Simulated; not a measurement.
## Single-point calculation of FeGe (part 1 of 2)

System: FeGe (12 atoms in the cell).
Method: DFT r2SCAN, scalar-relativistic, plane waves, PAW, spin-polarised.

The structure derives from a Materials Project entry. Figures and captions count atoms from 1; the log counts them from 0 in places.

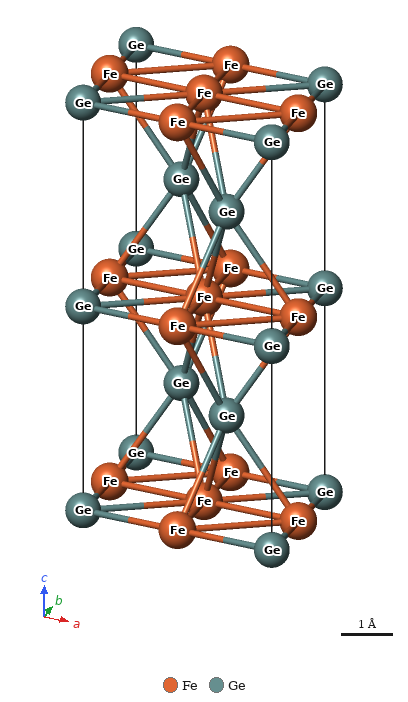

The structure (ball-and-stick view of the cell of the calculation, seen slightly off an axis). Near neighbours in the crystal (not all of them lie inside the picture): Fe has 4 Fe at 2.49 Å and 6 Ge at 2.49 to 2.51 Å; Ge has 6 Fe at 2.49 to 2.51 Å.

### The input
```yaml
crystal:
  lattice:
    - [4.9881610279, 0.0, 0.0]
    - [-2.494080514, 4.3198741683, 0.0]
    - [0.0, 0.0, 8.2322898616]
  atoms:
    - { symbol: Fe, position: [0.5, 0.0, 0.0], spin: 2.5 }
    - { symbol: Fe, position: [0.5, 0.5, 0.0], spin: 2.5 }
    - { symbol: Fe, position: [0.0, 0.5, 0.0], spin: -2.5 }
    - { symbol: Ge, position: [0.0, 0.0, 0.0] }
    - { symbol: Ge, position: [0.3333333333, 0.6666666667, 0.25] }
    - { symbol: Ge, position: [0.6666666667, 0.3333333333, 0.25] }
    - { symbol: Fe, position: [0.5, 0.0, 0.5], spin: -2.5 }
    - { symbol: Fe, position: [0.5, 0.5, 0.5], spin: -2.5 }
    - { symbol: Fe, position: [0.0, 0.5, 0.5], spin: 2.5 }
    - { symbol: Ge, position: [0.0, 0.0, 0.5] }
    - { symbol: Ge, position: [0.3333333333, 0.6666666667, 0.75] }
    - { symbol: Ge, position: [0.6666666667, 0.3333333333, 0.75] }
basis:
  ecutwfc: 500
  ecutrho_ratio: 4
kpoints:
  mp_grid: { grid: [8, 8, 4] }
hamiltonian:
  xc: r2scan
scf:
  occupations: { method: gaussian, width: 0.05 }
  lower_state_search: "off"
output:
  forces: true
  stress: true
  eigenvalues: true
  populations: true
magnetization:
  spin_polarized: true
```

Run on 4 threads of Intel Xeon (Sapphire Rapids), 32 GiB of memory available, shared host.

Launch command:
```bash
dft run input.yaml --threads 4 --pin off --max-ram 10240MiB --backend cpu --events-out ev --progress --plain --runs-dir out
```

### The program's output
```
Engine: dft, x86_64-unknown-linux-gnu
Pseudopotentials: kind: paw
Pseudopotential: Fe, paw, valence charge 16, recommended cutoff 500 eV (meta_gga), Fe.paw
Pseudopotential: Ge, paw, valence charge 14, recommended cutoff 500 eV (meta_gga), Ge.paw
Functional definition: r2SCAN
  parameter k0 = 0.174
  parameter k1 = 0.065
  parameter a1 = 4.9479
  exchange = r2scan_x(k0 = k0, k1 = k1, a1 = a1)
  correlation = r2scan_c
Crystal: 12 atoms, lattice volume = 177.391 Å³
Basis set: ecut = 500 eV, 4501 PW (Γ), exchange–correlation on 160×160×256 points (64 copies of the dense FFT grid, shifted against one another)
Bands: 117, of which v1, the nominal top of the filled ones, is band 90 counted from 1 (89 counted from 0)
Symmetry: 8 space group operations
Space group: Cmmm (ITA 65), of the structure as read, at distance tolerance 5.6e-5 Å
Magnetic group: BNS 65.488 (UNI 586), of the structure as read, at distance tolerance 5.6e-5 Å
k-points: 63 of 256
Non-local potential: Fe, projectors of the file, l = 0: 3, l = 1: 2, l = 2: 3, l = 3: 1
Non-local potential: Ge, projectors of the file, l = 0: 2, l = 1: 2, l = 2: 3, l = 3: 1
PAW form: soft (Blöchl's): semilocal exchange-correlation on the pseudo side does not see the compensation charge
PAW frozen core: Fe, regenerated for the run's functional (the file was generated under x = pbe(κ = 0.804, μ = 0.2195149727645171), c = pbe(β = 0.06672455060314922))
PAW frozen core: Ge, regenerated for the run's functional (the file was generated under x = pbe(κ = 0.804, μ = 0.2195149727645171), c = pbe(β = 0.06672455060314922))
PAW one-centre angular grid: Fe, 590 points (default); XC on 160 Gauss nodes
PAW one-centre angular grid: Ge, 590 points (default); XC on 160 Gauss nodes
Initial density: superposition of atomic densities (chi_scale 0.1, normalization cell)
Starting moments: Σ|m| = 15 μB on 6 of 12 sites
Starting magnetic order: antiferromagnet; a translation exchanges its spin sublattices: spin-degenerate at every k-point
Initial wavefunctions: pseudopotential atomic-orbital guess
Functional: x = r2scan, c = r2scan; τ floored in thin density (d = 2e-4 eV/Å³)
SCF iter   1: F=-52709.074637 eV  HF=-52734.881300 eV  |F-HF|=2.58e1  |Δ(HF+E_count)|=         —  Δρ=5.49e-2 (↑5.49e-2 ↓5.49e-2)  dr2=3.10e1  dr2_τ=2.87e-1  dr2_m=1.32e0  M=0.000 μB ∫|m|=12.147 μB  β_m=0.30  ethr=3.10e-3  ⟨swp⟩=6.0  Hψ=26294  notcnv=0  defer=251
preconditioner: auto → Kerker (q_TF=auto, 2.735 Å⁻¹)  [metal: Δε(μ)=0.021 eV  Ē_g=17.423 eV  σ=0.050 eV  W_gap=0.24  n_scr=66 (ndim 8)  ℏωp=32.0 eV  f_vac=0.001  D(μ)=3.38/eV (n_scr^D=22)]
spin=Collinear: Kerker preconditioning applied to the charge; magnetization (m = ρ↑ − ρ↓) channel mixes plain (no charge-response kernel on spin).
SCF iter   2: F=-52727.916463 eV  HF=-52732.292019 eV  |F-HF|=4.38e0  |Δ(HF+E_count)|=    2.59e0  Δρ=2.97e-2 (↑2.97e-2 ↓2.97e-2)  dr2=7.94e0  dr2_τ=2.48e-2  dr2_m=2.95e-1  M=0.000 μB ∫|m|=13.199 μB  β_m=0.30  ethr=3.10e-3  ⟨swp⟩=3.0  Hψ=11491  notcnv=0  defer=1209  κ⁻¹=1.0e0(r=1)
SCF iter   3: F=-52726.479738 eV  HF=-52732.204298 eV  |F-HF|=5.72e0  |Δ(HF+E_count)|=   8.77e-2  Δρ=3.01e-2 (↑3.01e-2 ↓3.01e-2)  dr2=8.21e0  dr2_τ=2.27e-2  dr2_m=3.07e-1  M=0.000 μB ∫|m|=13.320 μB  β_m=0.30  ethr=3.10e-3  ⟨swp⟩=2.8  Hψ=9484  notcnv=0  defer=1175  κ⁻¹=3.1e-1(r=2)
SCF iter   4: F=-52730.476580 eV  HF=-52731.937719 eV  |F-HF|=1.46e0  |Δ(HF+E_count)|=   2.67e-1  Δρ=1.58e-2 (↑1.58e-2 ↓1.58e-2)  dr2=3.10e0  dr2_τ=6.64e-3  dr2_m=7.56e-2  M=0.000 μB ∫|m|=13.651 μB  β_m=1.00  ethr=3.10e-3  ⟨swp⟩=2.5  Hψ=7590  notcnv=0  defer=1175  κ⁻¹=1.2e-2(r=3)
SCF iter   5: F=-52731.682316 eV  HF=-52731.583950 eV  |F-HF|=9.84e-2  |Δ(HF+E_count)|=   3.54e-1  Δρ=1.28e-2 (↑1.28e-2 ↓1.28e-2)  dr2=3.59e-1  dr2_τ=1.10e-2  dr2_m=1.92e-1  M=0.000 μB ∫|m|=14.632 μB  β_m=1.00  ethr=1.72e-3  ⟨swp⟩=3.0  Hψ=11439  notcnv=0  defer=1162  κ⁻¹=8.2e-5(r=4)
SCF iter   6: F=-52731.659205 eV  HF=-52731.602644 eV  |F-HF|=5.66e-2  |Δ(HF+E_count)|=   1.87e-2  Δρ=4.89e-3 (↑4.89e-3 ↓4.89e-3)  dr2=2.37e-1  dr2_τ=7.50e-4  dr2_m=3.22e-3  M=0.000 μB ∫|m|=14.713 μB  β_m=0.30  ethr=2.00e-4  ⟨swp⟩=2.5  Hψ=12917  notcnv=0  defer=1176  κ⁻¹=3.8e-5(r=5)
SCF iter   7: F=-52731.800062 eV  HF=-52731.715637 eV  |F-HF|=8.44e-2  |Δ(HF+E_count)|=   1.13e-1  Δρ=3.91e-3 (↑3.91e-3 ↓3.91e-3)  dr2=6.23e-2  dr2_τ=5.53e-4  dr2_m=7.72e-3  M=0.000 μB ∫|m|=14.853 μB  β_m=1.00  ethr=1.32e-4  ⟨swp⟩=2.3  Hψ=9133  notcnv=0  defer=1173  κ⁻¹=2.8e-5(r=6)
SCF iter   8: F=-52731.833928 eV  HF=-52731.758961 eV  |F-HF|=7.50e-2  |Δ(HF+E_count)|=   4.33e-2  Δρ=2.71e-3 (↑2.71e-3 ↓2.71e-3)  dr2=1.71e-2  dr2_τ=2.15e-4  dr2_m=8.77e-3  M=0.000 μB ∫|m|=14.993 μB  β_m=1.00  ethr=3.46e-5  ⟨swp⟩=2.4  Hψ=12724  notcnv=0  defer=1173  κ⁻¹=1.1e-5(r=7)
SCF iter   9: F=-52731.850673 eV  HF=-52731.783739 eV  |F-HF|=6.69e-2  |Δ(HF+E_count)|=   2.48e-2  Δρ=1.75e-3 (↑1.75e-3 ↓1.75e-3)  dr2=1.99e-3  dr2_τ=9.90e-5  dr2_m=4.23e-3  M=0.000 μB ∫|m|=15.109 μB  β_m=1.00  ethr=9.50e-6  ⟨swp⟩=2.0  Hψ=13232  notcnv=0  defer=1177  κ⁻¹=3.8e-6(r=8)
SCF iter  10: F=-52731.850645 eV  HF=-52731.807991 eV  |F-HF|=4.27e-2  |Δ(HF+E_count)|=   2.43e-2  Δρ=1.78e-3 (↑1.78e-3 ↓1.78e-3)  dr2=1.05e-2  dr2_τ=7.47e-5  dr2_m=3.07e-3  M=0.000 μB ∫|m|=15.195 μB  β_m=1.00  ethr=1.10e-6  ⟨swp⟩=2.0  Hψ=12814  notcnv=0  defer=1181  κ⁻¹=6.0e-6(r=8)
SCF iter  11: F=-52731.849377 eV  HF=-52731.825929 eV  |F-HF|=2.34e-2  |Δ(HF+E_count)|=   1.79e-2  Δρ=1.77e-3 (↑1.77e-3 ↓1.77e-3)  dr2=1.68e-2  dr2_τ=8.40e-5  dr2_m=2.03e-3  M=0.000 μB ∫|m|=15.257 μB  β_m=1.00  ethr=1.10e-6  ⟨swp⟩=2.0  Hψ=12255  notcnv=0  defer=1178  κ⁻¹=2.5e-6(r=8)
SCF iter  12: F=-52731.838029 eV  HF=-52731.839589 eV  |F-HF|=1.56e-3  |Δ(HF+E_count)|=   1.37e-2  Δρ=2.24e-3 (↑2.24e-3 ↓2.24e-3)  dr2=3.44e-2  dr2_τ=1.26e-4  dr2_m=2.01e-3  M=0.000 μB ∫|m|=15.308 μB  β_m=0.30  ethr=1.10e-6  ⟨swp⟩=2.0  Hψ=12007  notcnv=0  defer=1178
Mixer restart at iter 12: flushing history
spin-set hold released at iteration 12 (site moments contracting): the magnetisation degrees of freedom join the quasi-Newton model from the next iteration; the mixer history was flushed
SCF iter  13: F=-52731.852287 eV  HF=-52731.852936 eV  |F-HF|=6.49e-4  |Δ(HF+E_count)|=   1.33e-2  Δρ=1.89e-3 (↑1.89e-3 ↓1.89e-3)  dr2=1.51e-2  dr2_τ=8.25e-5  dr2_m=1.03e-3  M=0.000 μB ∫|m|=15.328 μB  β_m=0.30  ethr=1.10e-6  ⟨swp⟩=2.3  Hψ=12756  notcnv=0  defer=1178  κ⁻¹=1.0e0(r=1)
SCF iter  14: F=-52731.862093 eV  HF=-52731.856965 eV  |F-HF|=5.13e-3  |Δ(HF+E_count)|=   4.03e-3  Δρ=1.50e-3 (↑1.50e-3 ↓1.50e-3)  dr2=7.57e-3  dr2_τ=4.33e-5  dr2_m=2.42e-3  M=0.000 μB ∫|m|=15.353 μB  β_m=0.30  ethr=1.10e-6  ⟨swp⟩=2.0  Hψ=12996  notcnv=0  defer=1178  κ⁻¹=4.0e-3(r=2)
SCF iter  15: F=-52731.864600 eV  HF=-52731.863070 eV  |F-HF|=1.53e-3  |Δ(HF+E_count)|=   6.10e-3  Δρ=1.52e-3 (↑1.52e-3 ↓1.52e-3)  dr2=5.49e-3  dr2_τ=5.09e-5  dr2_m=2.90e-3  M=0.000 μB ∫|m|=15.384 μB  β_m=0.30  ethr=1.10e-6  ⟨swp⟩=2.0  Hψ=12234  notcnv=0  defer=1178  κ⁻¹=2.4e-4(r=3)
SCF iter  16: F=-52731.861939 eV  HF=-52731.857228 eV  |F-HF|=4.71e-3  |Δ(HF+E_count)|=   5.84e-3  Δρ=1.62e-3 (↑1.62e-3 ↓1.62e-3)  dr2=7.65e-3  dr2_τ=5.42e-5  dr2_m=3.07e-3  M=0.000 μB ∫|m|=15.349 μB  β_m=0.30  ethr=1.10e-6  ⟨swp⟩=2.0  Hψ=12266  notcnv=0  defer=1178  κ⁻¹=2.3e-4(r=4)
SCF iter  17: F=-52731.870758 eV  HF=-52731.870584 eV  |F-HF|=1.74e-4  |Δ(HF+E_count)|=   1.34e-2  Δρ=2.75e-4 (↑2.75e-4 ↓2.75e-4)  dr2=1.59e-4  dr2_τ=3.20e-6  dr2_m=8.41e-5  M=0.000 μB ∫|m|=15.545 μB  β_m=0.30  ethr=1.10e-6  ⟨swp⟩=2.9  Hψ=13772  notcnv=0  defer=1178  κ⁻¹=4.7e-6(r=5)
SCF iter  18: F=-52731.870817 eV  HF=-52731.870654 eV  |F-HF|=1.63e-4  |Δ(HF+E_count)|=   7.01e-5  Δρ=2.10e-4 (↑2.10e-4 ↓2.10e-4)  dr2=1.05e-4  dr2_τ=1.71e-6  dr2_m=4.45e-5  M=0.000 μB ∫|m|=15.540 μB  β_m=0.30  ethr=8.84e-8  ⟨swp⟩=1.9  Hψ=8060  notcnv=0  defer=1170  κ⁻¹=4.3e-6(r=6)
SCF iter  19: F=-52731.870910 eV  HF=-52731.870911 eV  |F-HF|=4.63e-7  |Δ(HF+E_count)|=   2.56e-4  Δρ=1.12e-4 (↑1.12e-4 ↓1.12e-4)  dr2=3.46e-5  dr2_τ=4.17e-7  dr2_m=1.06e-5  M=0.000 μB ∫|m|=15.523 μB  β_m=0.30  ethr=5.81e-8  ⟨swp⟩=2.0  Hψ=12136  notcnv=0  defer=1170  κ⁻¹=3.7e-6(r=7)
SCF iter  20: F=-52731.871132 eV  HF=-52731.871128 eV  |F-HF|=3.28e-6  |Δ(HF+E_count)|=   2.18e-4  Δρ=9.96e-5 (↑9.96e-5 ↓9.96e-5)  dr2=3.19e-5  dr2_τ=3.38e-7  dr2_m=5.75e-6  M=0.000 μB ∫|m|=15.521 μB  β_m=0.30  ethr=1.92e-8  ⟨swp⟩=2.0  Hψ=11818  notcnv=0  defer=1170  κ⁻¹=2.5e-6(r=8)
SCF iter  21: F=-52731.871157 eV  HF=-52731.871156 eV  |F-HF|=7.94e-7  |Δ(HF+E_count)|=   2.75e-5  Δρ=3.38e-5 (↑3.38e-5 ↓3.38e-5)  dr2=1.76e-6  dr2_τ=3.31e-8  dr2_m=1.00e-6  M=0.000 μB ∫|m|=15.522 μB  β_m=0.30  ethr=1.77e-8  ⟨swp⟩=2.0  Hψ=11878  notcnv=0  defer=1170  κ⁻¹=1.5e-6(r=8)
SCF iter  22: F=-52731.871161 eV  HF=-52731.871159 eV  |F-HF|=1.16e-6  |Δ(HF+E_count)|=   3.57e-6  Δρ=1.98e-5 (↑1.98e-5 ↓1.98e-5)  dr2=8.32e-7  dr2_τ=8.76e-9  dr2_m=2.30e-7  M=0.000 μB ∫|m|=15.520 μB  β_m=0.30  ethr=9.78e-10  ⟨swp⟩=2.1  Hψ=11943  notcnv=0  defer=1170  κ⁻¹=4.0e-6(r=8)
SCF iter  23: F=-52731.871161 eV  HF=-52731.871160 eV  |F-HF|=1.01e-6  |Δ(HF+E_count)|=   8.38e-7  Δρ=1.59e-5 (↑1.59e-5 ↓1.59e-5)  dr2=6.34e-7  dr2_τ=4.71e-9  dr2_m=1.64e-7  M=0.000 μB ∫|m|=15.519 μB  β_m=0.30  ethr=4.62e-10  ⟨swp⟩=2.0  Hψ=11902  notcnv=0  defer=1171  κ⁻¹=1.8e-6(r=8)
SCF iter  24: F=-52731.871162 eV  HF=-52731.871161 eV  |F-HF|=3.68e-7  |Δ(HF+E_count)|=   1.07e-6  Δρ=1.29e-5 (↑1.29e-5 ↓1.29e-5)  dr2=6.12e-7  dr2_τ=3.18e-9  dr2_m=1.40e-7  M=0.000 μB ∫|m|=15.519 μB  β_m=0.30  ethr=3.52e-10  ⟨swp⟩=2.0  Hψ=11885  notcnv=0  defer=1171  κ⁻¹=4.2e-7(r=8)
SCF iter  25: F=-52731.871163 eV  HF=-52731.871162 eV  |F-HF|=1.80e-7  |Δ(HF+E_count)|=   9.58e-7  Δρ=5.02e-6 (↑5.02e-6 ↓5.02e-6)  dr2=4.95e-8  dr2_τ=7.68e-10  dr2_m=2.65e-8  M=0.000 μB ∫|m|=15.521 μB  β_m=0.30  ethr=5.56e-11  ⟨swp⟩=10.0  Hψ=41205  notcnv=0  κ⁻¹=8.1e-6(r=8)
SCF iter  26: F=-52731.871163 eV  HF=-52731.871162 eV  |F-HF|=1.36e-7  |Δ(HF+E_count)|=   7.47e-8  Δρ=3.57e-6 (↑3.57e-6 ↓3.57e-6)  dr2=2.04e-8  dr2_τ=5.78e-10  dr2_m=1.40e-8  M=0.000 μB ∫|m|=15.521 μB  ethr=2.75e-11  ⟨swp⟩=4.0  Hψ=19819  notcnv=0
SCF 1 converged in 26 iterations: F = -52731.871163 eV  dr2 = 2.04e-8
  greatest PAW one-centre occupation: 1.005 electrons in one spin orbital (limit 2), on the Fe atom at site 8 (counted from 0), in its partial waves of l = 1
```

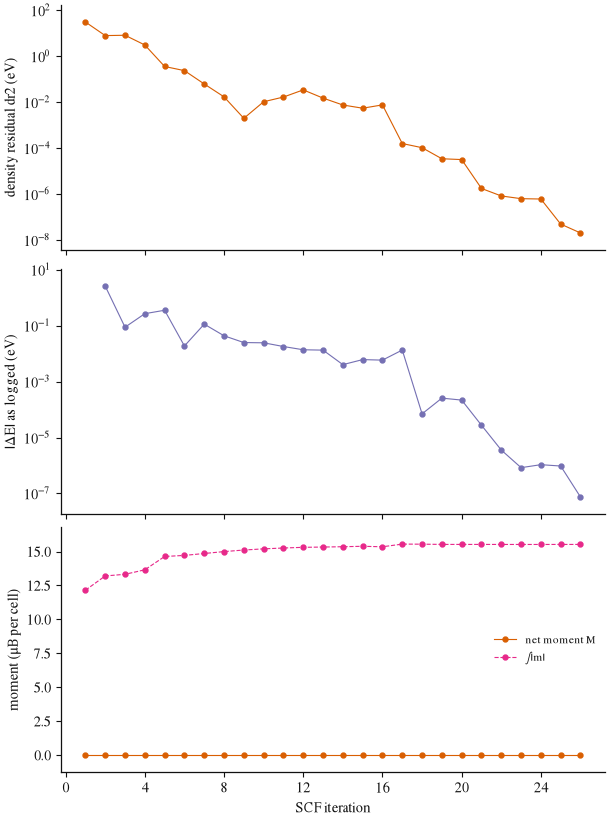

Convergence of the self-consistent field: density residual dr2, size of the energy change and magnetic moment against the SCF iteration. The residual falls unevenly and jumps up by a factor of two or more 2 times on the way down. The net moment stays at 0.0 μB per cell.

```
this state was not tested for a lower state beside it, because the mixer in use, unlike msr1, does not test its closes by its own steps (another_mixer; see scf.mixing.algorithm and scf.lower_state_search)
SCF converged after 26 iterations
Magnetization: 0.0000 μB (90.0000 up, 90.0000 down)
Absolute magnetization: 15.5482 μB (∫|ρ↑−ρ↓|, with the PAW one-centre terms)
Spin contamination: 6.7506 ħ² per cell (⟨S²⟩ above its minimum at these occupations)
Per-site moments (μB) at R_I (Å): [(2.2589854665189475, 1.0288082119992161), (2.258985466518949, 1.0288082119992161), (-2.4465324655960385, 1.0288082119992161), (-0.04090870039778772, 1.0288082119992161), (-7.381518911428844e-17, 1.0361176835828685), (-6.389023937351378e-17, 1.0361176835828683), (-2.2589854665189475, 1.0288082119992161), (-2.258985466518949, 1.0288082119992161), (2.4465324655960385, 1.0288082119992161), (0.04090870039778772, 1.0288082119992161), (2.5797897186067014e-17, 1.0361176835828683), (2.7006348504002883e-17, 1.0361176835828683)]
Free energy (F): -52731.871163 eV
Harris-Foulkes:  -52731.871162 eV  (|F-HF|=1.36e-7)
Internal energy: -52731.864072 eV  (E = F + TS)
E sigma→0 (E₀):  -52731.867618 eV
Entropy (-TS):   -0.007090 eV (-0.591 meV/atom)
Fermi energy:    14.298613 eV
```

Run time: the r2SCAN single point behind this (12 atoms in its input) took 84 s (wall time) on 4 threads of Intel Xeon Platinum 8488C (Sapphire Rapids). The machine was shared, and the program was a development build.
